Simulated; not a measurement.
# Band structure of CoTeO₄

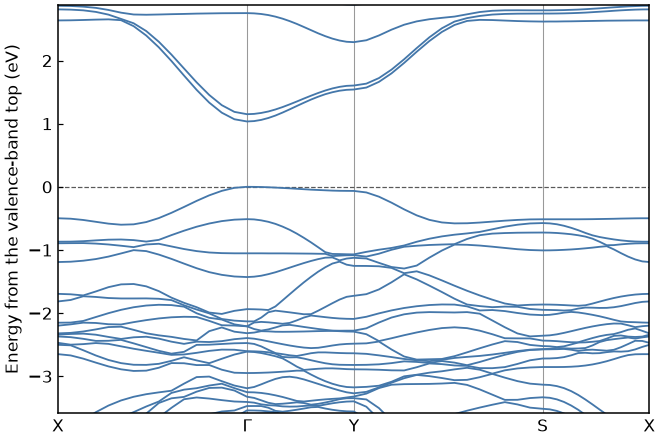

A single layer of CoTeO₄ with a rectangular cell, 2.2 Å from its lowest to its highest nuclei, with a = 3.091 Å and b = 5.470 Å in the plane. The plot shows bands taken from a PBEsol+U calculation with spin–orbit coupling by the program (a plane-wave cutoff of 420 eV and 8 × 6 × 1 k-points). Zero is the top of the valence band.

Both band edges lie at Γ on this path. The smallest gap on the path, 1.03 eV, is a vertical one to within 0.01 eV.

| point | highest filled (eV) | lowest empty (eV) | difference (eV) |
| --- | --- | --- | --- |
| X | −0.50 | 2.63 | 3.13 |
| Γ | 0.00 | 1.03 | 1.03 |
| Y | −0.07 | 1.54 | 1.61 |
| S | −0.51 | 2.62 | 3.13 |

Cost of the run (SCF and bands, PBEsol+U, spin-orbit, CoTeO4, 6 atoms, k-mesh 8×6×1, cutoff 420 eV): 7.6 min of wall time on 4 threads of Arm Neoverse N1, shared host.
